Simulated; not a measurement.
## Molecular dynamics of C₃H₄F₂Ge

System: C₃H₄F₂Ge, SMILES C#[C][Ge]([CH3])([F])[F].
Method: UKS BLYP/6-31G*.

The geometry comes from this level: PBE0-D4/def2-TZVP. Figures and captions count atoms from 1; the log counts them from 0 in places.

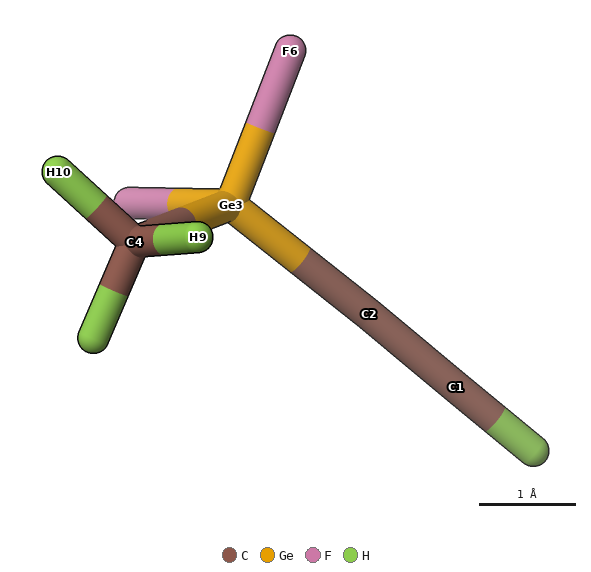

Fig. 1: The input geometry (stick view, seen at a tilt; atoms are numbered from 1 in the order of the input). Sticks mark near contacts. Bond lengths as drawn: C–C 1.20 Å, C–Ge 1.88 to 1.92 Å, C–H 1.07 to 1.09 Å and F–Ge 1.73 Å.

### Input
```yaml
crystal:
  periodic: [false, false, false]
  atoms:
    - {symbol: C, position_ang: [1.626020, 1.826135, -1.233737]}
    - {symbol: C, position_ang: [0.727640, 1.091803, -0.913069]}
    - {symbol: Ge, position_ang: [-0.630900, -0.084313, -0.344063]}
    - {symbol: C, position_ang: [-0.295366, -1.123112, 1.231515]}
    - {symbol: F, position_ang: [-0.994857, -1.129559, -1.667554]}
    - {symbol: F, position_ang: [-2.066317, 0.849626, -0.134398]}
    - {symbol: H, position_ang: [2.415544, 2.480353, -1.527091]}
    - {symbol: H, position_ang: [0.587020, -1.744893, 1.079909]}
    - {symbol: H, position_ang: [-0.127753, -0.459072, 2.079551]}
    - {symbol: H, position_ang: [-1.157830, -1.758268, 1.431836]}
basis:
  gaussian: {orbitals: "6-31G*"}
magnetization: {spin_polarized: true, initial_magnetization: 0}
hamiltonian: {xc: {name: BLYP}}
md: {timestep: 0.5 fs, n_steps: 20, ensemble: nvt_nose_hoover, temperature: 1500, initial_velocities: maxwell_boltzmann, seed: 84}
```

Machine: 4 threads of Arm Neoverse V2, 23 GiB of memory available, shared host.

Run as:
```bash
dft run in.yaml --threads 4 --pin off --events-out ev --progress --plain --max-ram 10444MiB
```

### Output
```
Functional definition: BLYP
  name "BLYP"
  cite "Becke, Phys. Rev. A 38, 3098 (1988) doi:10.1103/PhysRevA.38.3098"
  cite "Lee, Yang & Parr, Phys. Rev. B 37, 785 (1988) doi:10.1103/PhysRevB.37.785"
  parameter beta = 0.0042
  parameter a = 0.04918
  parameter b = 0.132
  parameter c = 0.2533
  parameter d = 0.349
  exchange = b88_x(beta = beta)
  correlation = lyp_c(a = a, b = b, c = c, d = d)
1280 factors; their error is unknown
mean field evaluation 1: about -65107.3909 eV, gradient 5.7e1 eV
mean field evaluation 2: about -65089.5297 eV, gradient 9.1e1 eV
mean field evaluation 4: about -65120.2749 eV, gradient 6.3e0 eV
mean field evaluation 8: about -65120.4510 eV, gradient 1.4e-1 eV
mean field evaluation 16: about -65120.3943 eV, gradient 6.5e-4 eV
mean field -65120.39434334 eV, -2393.1303519291 hartree, gradient 1.8e-5 eV, S^2 0.000000; 0 other end points of the search recorded, 0 dependent functions left out
the calculation of the forces begins
reference -65120.39468826 eV, -2393.1303646045 hartree; 36, 36 occupied and 82, 82 virtual orbitals, 1280 factors
md step     0: t =     0.00 fs  T =  1500.0 K  F+E_penalty+E_count = -65120.39434334 eV  E_kin = 1.551120 eV  conserved = -65118.84322335 eV  (33 SCF iters)
these checks for a lower state are left out or cut short: starts, cluster_reference, orbital_swaps, neighbouring_geometries, increment
1280 factors; their error is unknown
mean field -65120.38746562 eV, -2393.1300991775 hartree, gradient 1.2e-5 eV, S^2 0.000000; 0 other end points of the search recorded, 0 dependent functions left out
[... from here on the field's lines of each further geometry are left out, up to the last ...]
md step     1: t =     0.50 fs  T =  1493.7 K  F+E_penalty+E_count = -65120.38746562 eV  E_kin = 1.544632 eV  conserved = -65118.84283348 eV  (34 SCF iters)
md step     2: t =     1.00 fs  T =  1468.5 K  F+E_penalty+E_count = -65120.36086983 eV  E_kin = 1.518519 eV  conserved = -65118.84235142 eV  (34 SCF iters)
md step     3: t =     1.50 fs  T =  1430.8 K  F+E_penalty+E_count = -65120.32156373 eV  E_kin = 1.479600 eV  conserved = -65118.84196649 eV  (34 SCF iters)
md step     4: t =     2.00 fs  T =  1386.3 K  F+E_penalty+E_count = -65120.27529431 eV  E_kin = 1.433506 eV  conserved = -65118.84179645 eV  (34 SCF iters)
md step     5: t =     2.50 fs  T =  1337.4 K  F+E_penalty+E_count = -65120.22480697 eV  E_kin = 1.383007 eV  conserved = -65118.84181887 eV  (34 SCF iters)
md step     6: t =     3.00 fs  T =  1284.4 K  F+E_penalty+E_count = -65120.17007453 eV  E_kin = 1.328202 eV  conserved = -65118.84190899 eV  (34 SCF iters)
md step     7: t =     3.50 fs  T =  1226.4 K  F+E_penalty+E_count = -65120.11002942 eV  E_kin = 1.268157 eV  conserved = -65118.84193461 eV  (35 SCF iters)
md step     8: t =     4.00 fs  T =  1163.1 K  F+E_penalty+E_count = -65120.04448672 eV  E_kin = 1.202759 eV  conserved = -65118.84182646 eV  (36 SCF iters)
md step     9: t =     4.50 fs  T =  1096.4 K  F+E_penalty+E_count = -65119.97521589 eV  E_kin = 1.133772 eV  conserved = -65118.84159004 eV  (36 SCF iters)
md step    10: t =     5.00 fs  T =  1029.8 K  F+E_penalty+E_count = -65119.90592476 eV  E_kin = 1.064853 eV  conserved = -65118.84127713 eV  (36 SCF iters)
md step    11: t =     5.50 fs  T =   967.8 K  F+E_penalty+E_count = -65119.84150704 eV  E_kin = 1.000828 eV  conserved = -65118.84095656 eV  (36 SCF iters)
md step    12: t =     6.00 fs  T =   915.5 K  F+E_penalty+E_count = -65119.78701019 eV  E_kin = 0.946683 eV  conserved = -65118.84068895 eV  (35 SCF iters)
md step    13: t =     6.50 fs  T =   876.7 K  F+E_penalty+E_count = -65119.74666564 eV  E_kin = 0.906604 eV  conserved = -65118.84052253 eV  (36 SCF iters)
md step    14: t =     7.00 fs  T =   854.1 K  F+E_penalty+E_count = -65119.72311154 eV  E_kin = 0.883198 eV  conserved = -65118.84048914 eV  (36 SCF iters)
md step    15: t =     7.50 fs  T =   848.1 K  F+E_penalty+E_count = -65119.71686030 eV  E_kin = 0.876961 eV  conserved = -65118.84060597 eV  (35 SCF iters)
md step    16: t =     8.00 fs  T =   856.8 K  F+E_penalty+E_count = -65119.72602180 eV  E_kin = 0.886006 eV  conserved = -65118.84087302 eV  (36 SCF iters)
md step    17: t =     8.50 fs  T =   876.2 K  F+E_penalty+E_count = -65119.74632693 eV  E_kin = 0.906090 eV  conserved = -65118.84126642 eV  (35 SCF iters)
md step    18: t =     9.00 fs  T =   900.3 K  F+E_penalty+E_count = -65119.77153509 eV  E_kin = 0.931027 eV  conserved = -65118.84173406 eV  (35 SCF iters)
md step    19: t =     9.50 fs  T =   922.1 K  F+E_penalty+E_count = -65119.79430585 eV  E_kin = 0.953562 eV  conserved = -65118.84218985 eV  (35 SCF iters)
the calculation of the forces begins
reference -65119.80791412 eV, -2393.1088010527 hartree; 36, 36 occupied and 82, 82 virtual orbitals, 1280 factors
1280 factors; their error is unknown
mean field evaluation 192: about -65119.8658 eV, gradient 1.4e-1 eV
mean field -65119.80756895 eV, -2393.1087883679 hartree, gradient 2.1e-5 eV, S^2 0.000000; 1 other end points of the search recorded, 0 dependent functions left out
the calculation of the forces begins
reference -65119.80791412 eV, -2393.1088010527 hartree; 36, 36 occupied and 82, 82 virtual orbitals, 1280 factors
md step    20: t =    10.00 fs  T =   934.9 K  F+E_penalty+E_count = -65119.80756895 eV  E_kin = 0.966734 eV  conserved = -65118.84252334 eV  (34 SCF iters)
```

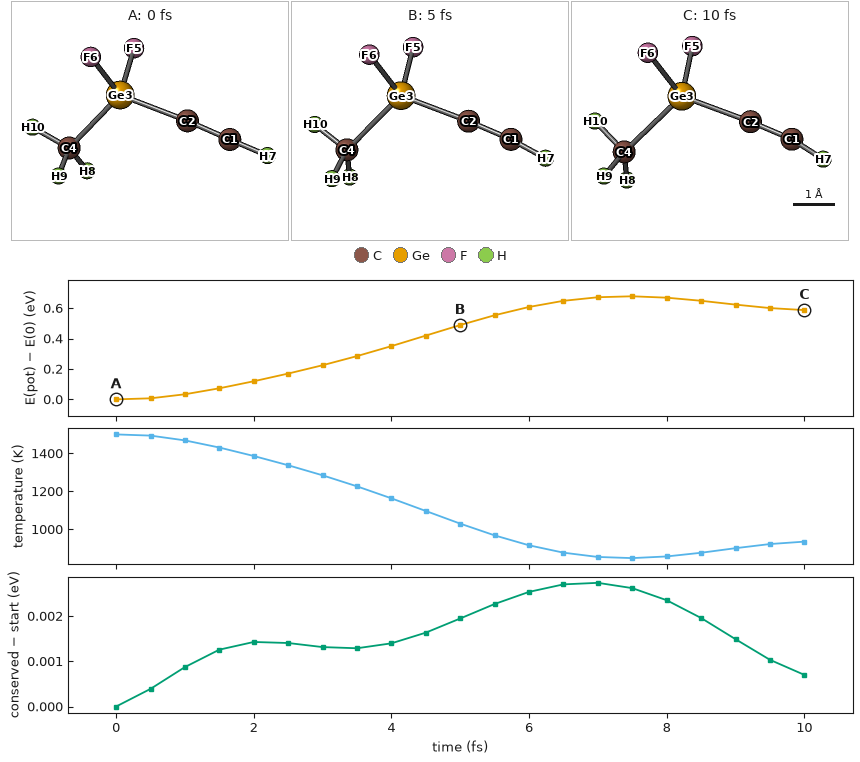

Fig. 2: Frames of the molecular dynamics (ball-and-stick, seen at a tilt) above the curves, on which the letters mark them. The trajectory kept here has 21 frames over 10 fs. The temperature starts at 1500 K, ranges from 848 to 1500 K and averages 907 K over the second half. The potential energy ends 0.587 eV above its first value. The conserved quantity stays within 0.0027 eV. After an unweighted best fit of the last frame on the first, the root-mean-square displacement is 0.22 Å, and H8 has moved furthest (0.45 Å).

```
Total energy: -65119.80791412 eV, -2393.1088010527 hartree
Atom 0 at     1.638598     1.880451    -1.268820 Å, force    -0.675508    -0.608251     0.610854 eV/Å
Atom 1 at     0.809625     1.009797    -0.986165 Å, force     0.831466     1.459555    -0.386031 eV/Å
Atom 2 at    -0.591942    -0.045649    -0.349511 Å, force    -1.284646    -1.634224     0.792910 eV/Å
Atom 3 at    -0.280612    -1.242508     1.353090 Å, force    -1.176965     0.266536    -0.013901 eV/Å
Atom 4 at    -1.065431    -1.139386    -1.678011 Å, force     0.306998     0.328378     0.494548 eV/Å
Atom 5 at    -2.190835     0.823725    -0.149207 Å, force     1.668623    -0.505406     0.033506 eV/Å
Atom 6 at     2.349944     2.685520    -1.330814 Å, force     0.076076    -0.124640    -0.281441 eV/Å
Atom 7 at     0.472684    -2.028507     1.539383 Å, force     0.594463     0.492981    -0.988883 eV/Å
Atom 8 at    -0.326318    -0.666662     2.305031 Å, force    -0.183475     0.160775    -0.551275 eV/Å
Atom 9 at    -1.211955    -1.832092     1.259738 Å, force    -0.157033     0.164296     0.289714 eV/Å
Dipole moment:     0.617630     0.135522     0.426305 e Å
```

### Trajectory as extended XYZ (Å, eV, eV/Å), 10 of the 21 frames kept, from step=0 to step=20
```
10
Properties=species:S:1:pos:R:3:forces:R:3 step=0 time_fs=0.0 energy=-65120.39434 temperature=1500.0
C     1.6260    1.8261   -1.2337    1.2533   1.0254  -0.4484
C     0.7276    1.0918   -0.9131   -1.1641  -0.9772   0.4487
Ge   -0.6309   -0.0843   -0.3441    0.5611   0.1784   0.1616
C    -0.2954   -1.1231    1.2315    0.0762  -0.1465   0.2429
F    -0.9949   -1.1296   -1.6676   -0.1908  -0.6081  -0.7699
F    -2.0663    0.8496   -0.1344   -0.8209   0.5550   0.1311
H     2.4155    2.4804   -1.5271    0.2162   0.1865  -0.0896
H     0.5870   -1.7449    1.0799    0.2744  -0.2024  -0.0340
H    -0.1278   -0.4591    2.0796    0.0536   0.1958   0.2762
H    -1.1578   -1.7583    1.4318   -0.2590  -0.2068   0.0814
10
Properties=species:S:1:pos:R:3:forces:R:3 step=2 time_fs=1.0 energy=-65120.36087 temperature=1468.5
C     1.6256    1.8300   -1.2373    1.3970   1.1867  -0.4456
C     0.7359    1.0825   -0.9203   -1.1171  -0.8659   0.4115
Ge   -0.6269   -0.0800   -0.3449    0.4233  -0.0786   0.2879
C    -0.2928   -1.1309    1.2431   -0.4920  -0.1956  -0.0934
F    -1.0018   -1.1300   -1.6680   -0.1551  -0.5193  -0.6389
F    -2.0794    0.8470   -0.1361   -0.4954   0.3850   0.1258
H     2.4137    2.5088   -1.5033    0.0146  -0.0060  -0.0500
H     0.5407   -1.7977    1.1643    1.0820  -0.3910  -0.4139
H    -0.1300   -0.4916    2.0962   -0.0733   0.4571   0.6007
H    -1.1398   -1.7958    1.3998   -0.5838   0.0277   0.2158
10
Properties=species:S:1:pos:R:3:forces:R:3 step=4 time_fs=2.0 energy=-65120.27529 temperature=1386.3
C     1.6262    1.8349   -1.2412    1.2993   1.1491  -0.3472
C     0.7432    1.0726   -0.9272   -0.8264  -0.5482   0.2883
Ge   -0.6229   -0.0758   -0.3457    0.2460  -0.3401   0.3949
C    -0.2905   -1.1388    1.2546   -0.6749  -0.5177  -0.2920
F    -1.0089   -1.1306   -1.6688   -0.1149  -0.4229  -0.4981
F    -2.0927    0.8445   -0.1378   -0.1752   0.2230   0.1196
H     2.4121    2.5372   -1.4801   -0.1683  -0.1940  -0.0279
H     0.5045   -1.8541    1.2449    1.3932  -0.2711  -0.6594
H    -0.1330   -0.5198    2.1184   -0.2347   0.5687   0.7198
H    -1.1273   -1.8329    1.3698   -0.7441   0.3532   0.3021
10
Properties=species:S:1:pos:R:3:forces:R:3 step=7 time_fs=3.5 energy=-65120.11003 temperature=1226.4
C     1.6291    1.8437   -1.2476    0.7032   0.6814  -0.0420
C     0.7532    1.0569   -0.9372   -0.0690   0.2192  -0.0069
Ge   -0.6168   -0.0694   -0.3468   -0.0868  -0.7129   0.5245
C    -0.2881   -1.1517    1.2714   -0.3148  -1.4146  -0.0675
F    -1.0196   -1.1320   -1.6704   -0.0459  -0.2707  -0.2790
F    -2.1128    0.8410   -0.1401    0.2797   0.0050   0.1069
H     2.4063    2.5760   -1.4457   -0.2840  -0.3474  -0.0532
H     0.4741   -1.9417    1.3534    1.0051   0.5575  -0.9436
H    -0.1422   -0.5524    2.1640   -0.4961   0.4014   0.3882
H    -1.1217   -1.8812    1.3304   -0.6915   0.8810   0.3726
10
Properties=species:S:1:pos:R:3:forces:R:3 step=9 time_fs=4.5 energy=-65119.97522 temperature=1096.4
C     1.6317    1.8504   -1.2519    0.1211   0.1739   0.2101
C     0.7596    1.0466   -0.9438    0.5026   0.8030  -0.2239
Ge   -0.6127   -0.0654   -0.3475   -0.3339  -0.9374   0.5967
C    -0.2869   -1.1615    1.2825   -0.0329  -1.9153   0.3302
F    -1.0268   -1.1331   -1.6716    0.0049  -0.1682  -0.1345
F    -2.1261    0.8387   -0.1416    0.5591  -0.1199   0.0965
H     2.3992    2.5979   -1.4234   -0.2355  -0.3330  -0.1016
H     0.4665   -1.9947    1.4148    0.5867   1.1846  -1.1245
H    -0.1539   -0.5690    2.1995   -0.6301   0.1656  -0.0524
H    -1.1264   -1.9036    1.3085   -0.5420   1.1467   0.4034
10
Properties=species:S:1:pos:R:3:forces:R:3 step=11 time_fs=5.5 energy=-65119.84151 temperature=967.8
C     1.6345    1.8572   -1.2560   -0.4698  -0.3722   0.4457
C     0.7665    1.0370   -0.9506    1.0029   1.3331  -0.4127
Ge   -0.6087   -0.0614   -0.3481   -0.5786  -1.1371   0.6607
C    -0.2857   -1.1729    1.2939    0.1022  -2.1382   0.7105
F    -1.0339   -1.1343   -1.6730    0.0584  -0.0673   0.0042
F    -2.1391    0.8364   -0.1431    0.8161  -0.2276   0.0852
H     2.3899    2.6166   -1.4021   -0.1144  -0.2423  -0.1591
H     0.4646   -2.0364    1.4655    0.2573   1.6263  -1.2684
H    -0.1716   -0.5840    2.2345   -0.6969  -0.0537  -0.4942
H    -1.1362   -1.9151    1.2904   -0.3772   1.2791   0.4280
10
Properties=species:S:1:pos:R:3:forces:R:3 step=13 time_fs=6.5 energy=-65119.74667 temperature=876.7
C     1.6369    1.8637   -1.2598   -0.9454  -0.8368   0.6249
C     0.7741    1.0284   -0.9577    1.3465   1.7271  -0.5435
Ge   -0.6048   -0.0576   -0.3486   -0.8019  -1.3079   0.7159
C    -0.2844   -1.1861    1.3058    0.0820  -2.0625   0.9354
F    -1.0411   -1.1355   -1.6743    0.1135   0.0304   0.1340
F    -2.1517    0.8339   -0.1445    1.0494  -0.3181   0.0736
H     2.3795    2.6331   -1.3823    0.0285  -0.1207  -0.2112
H     0.4653   -2.0628    1.5041    0.0589   1.8222  -1.3498
H    -0.1960   -0.5995    2.2649   -0.6873  -0.1902  -0.8213
H    -1.1497   -1.9145    1.2765   -0.2442   1.2564   0.4421
10
Properties=species:S:1:pos:R:3:forces:R:3 step=16 time_fs=8.0 energy=-65119.72602 temperature=856.8
C     1.6390    1.8722   -1.2645   -1.2298  -1.1460   0.7392
C     0.7877    1.0182   -0.9692    1.4590   1.9444  -0.5940
Ge   -0.5990   -0.0522   -0.3491   -1.0686  -1.5016   0.7754
C    -0.2824   -1.2087    1.3252   -0.2017  -1.4328   0.8597
F    -1.0517   -1.1373   -1.6761    0.1972   0.1680   0.3077
F    -2.1695    0.8299   -0.1466    1.3528  -0.4223   0.0561
H     2.3647    2.6559   -1.3565    0.1622  -0.0061  -0.2610
H     0.4672   -2.0700    1.5377    0.0234   1.6423  -1.3272
H    -0.2445   -0.6261    2.2954   -0.5436  -0.1888  -0.9796
H    -1.1741   -1.8916    1.2634   -0.1509   0.9428   0.4238
10
Properties=species:S:1:pos:R:3:forces:R:3 step=18 time_fs=9.0 energy=-65119.77153 temperature=900.3
C     1.6392    1.8767   -1.2670   -1.0727  -1.0062   0.7092
C     0.7982    1.0133   -0.9775    1.2467   1.8078  -0.5255
Ge   -0.5954   -0.0488   -0.3494   -1.1945  -1.5857   0.7940
C    -0.2813   -1.2253    1.3389   -0.5873  -0.6888   0.5203
F    -1.0586   -1.1384   -1.6772    0.2525   0.2519   0.4077
F    -2.1806    0.8269   -0.1479    1.5235  -0.4715   0.0448
H     2.3566    2.6709   -1.3423    0.1518  -0.0300  -0.2753
H     0.4689   -2.0549    1.5443    0.2111   1.1910  -1.2010
H    -0.2836   -0.6462    2.3042   -0.3811  -0.0544  -0.8474
H    -1.1923   -1.8646    1.2598   -0.1499   0.5860   0.3733
10
Properties=species:S:1:pos:R:3:forces:R:3 step=20 time_fs=10.0 energy=-65119.80757 temperature=934.9
C     1.6386    1.8805   -1.2688   -0.6755  -0.6083   0.6109
C     0.8096    1.0098   -0.9862    0.8315   1.4596  -0.3860
Ge   -0.5919   -0.0456   -0.3495   -1.2846  -1.6342   0.7929
C    -0.2806   -1.2425    1.3531   -1.1770   0.2665  -0.0139
F    -1.0654   -1.1394   -1.6780    0.3070   0.3284   0.4945
F    -2.1908    0.8237   -0.1492    1.6686  -0.5054   0.0335
H     2.3499    2.6855   -1.3308    0.0761  -0.1246  -0.2814
H     0.4727   -2.0285    1.5394    0.5945   0.4930  -0.9889
H    -0.3263   -0.6667    2.3050   -0.1835   0.1608  -0.5513
H    -1.2120   -1.8321    1.2597   -0.1570   0.1643   0.2897
```

### Results in brief

```json
{"quantity": "outcome", "value": "finished"}
{"quantity": "mean temperature over the second half", "value": "907 K"}
{"quantity": "trajectory", "value": "20 steps, 10 fs"}
{"quantity": "ensemble", "value": "nvt_nose_hoover"}
{"quantity": "temperature in the input", "value": "1500 K"}
{"quantity": "time step", "value": "0.5 fs"}
{"quantity": "potential energy (last step)", "value": "−65119.8079 eV"}
{"quantity": "SCF solution under orbital rotations (last step)", "value": "stable"}
{"quantity": "largest force (length of the vector) (last step)", "value": "2.225 eV/Å"}
{"quantity": "dipole moment (last step)", "value": "3.66 D"}
{"quantity": "wall time", "value": "42 s (CPU time 2.6 min)"}
{"quantity": "peak memory", "value": "0.48 GiB"}
```

### Remarks

So short a trajectory is not equilibrated. The temperature stays far from the 1500 K of the thermostat over the second half: the run isn't equilibrated.
